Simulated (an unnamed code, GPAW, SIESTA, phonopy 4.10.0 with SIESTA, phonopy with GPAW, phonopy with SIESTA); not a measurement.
## Sn: heat capacity C_V against temperature, fitted and tested on a withheld row

The database entry behind the starting cell differs from later determinations by our own check (about 0.3 % short, nanocrystals), so it need not match the best structure at ambient conditions.

System: Sn, 2 Sn in the cell, space group Fd-3m. Cell as run: a = 4.784, b = 4.784, c = 4.784 Å, angles 60.0, 60.0, 60.0°, 2 atoms.

Method: DFT PBE, numerical atomic orbitals (SZ), PseudoDojo norm-conserving pseudopotentials converted to PSML (phonopy 4.10.0 with SIESTA 5.4.2). Settings shared by all rows: SZ basis, cutoff 300 Ry, orbital energy shift 0.005 Ry, smearing width 0.1 eV, 5×5×5 k-mesh, own relaxed cell on, 2×2×2 supercell, displacement 0.02 Å, n displaced cells 1. These are harmonic frequencies at zero temperature: anharmonic shifts and linewidths and thermal expansion are left out.

Harmonic thermodynamic functions per atom, summed by phonopy over a mesh off the zone centre; melting is ignored.

Computed values, one withheld:

| temperature (K) | heat capacity C_V (J/mol-atom/K) |
| --- | --- |
| 0 | 0.00 |
| 50 | 11.45 |
| 100 | 18.92 |
| 200 | 23.11 |
| 300 | ? |
| 400 | 24.46 |
| 500 | 24.63 |
| 600 | 24.73 |
| 700 | 24.78 |
| 800 | 24.82 |
| 900 | 24.85 |
| 1000 | 24.86 |

What heat capacity C_V should the row at temperature = 300 K hold? Fit a suitable law to the other rows.

**Law.** At high temperature the harmonic heat capacity approaches 3R as C_V = 3R (1 − Θ²/20T² + b/T⁴), a parabola in 1/T², with Θ the second-moment Debye temperature. Only rows above 0.85 × 3R are used. In symbols, C_V = c0 + c1 w + c2 w², w = 10⁴/T², with heat capacity C_V in J/mol-atom/K.

**Fit.** Least squares on 8 rows gives c0 = 24.942, c1 = -7.8383 and c2 = 2.0409.

```
temperature (K)         w  computed     fit  computed − fit
            200      0.25     23.11  23.110           0.000
            400    0.0625     24.46  24.460           0.000
            500      0.04     24.63  24.632          -0.002
            600  0.027778     24.73  24.726           0.004
            700  0.020408     24.78  24.783          -0.003
            800  0.015625     24.82  24.820           0.000
            900  0.012346     24.85  24.846           0.004
           1000      0.01     24.86  24.864          -0.004
```

The intercept, 24.94, stands against 3R = 24.94 J/(mol K). From the linear term, Θ = √(−20 × 10⁴ c1 / c0) = 251 K.

**Prediction.** At temperature = 300 K, w = 0.11111, so the law predicts 24.096 J/mol-atom/K. The computed value is 24.09 J/mol-atom/K, within one unit of its last digit of the prediction. The row lies between fitted rows, so this is an interpolation. The miss is of the size of the rounding of the printed values.

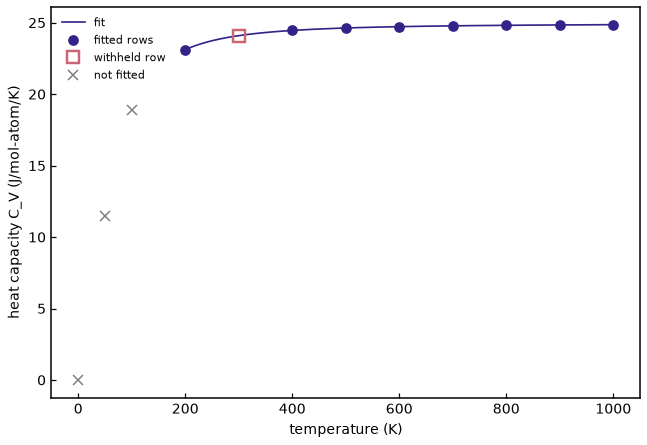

The rows, the fitted law and the withheld row.

Cost of the run (SIESTA, forces on displaced supercells, PBE, Sn, 2 atoms in the unit cell, k-mesh 5×5×5, basis SZ, supercell 2×2×2): 10 s of wall time on 4 threads of Arm Neoverse V1, shared host.

[Host names and launcher messages were left out of these logs when they were recorded.]

[Logs are printed without paths, hosts, clocks, repeated set-up lines and the standing remarks that a program may print on its own settings, such as how far it seeks lower states.]

[Hosts, paths, dates, database ids (printed as entryN), source tags and the programs' standing remarks are cut or masked in the printed files.]
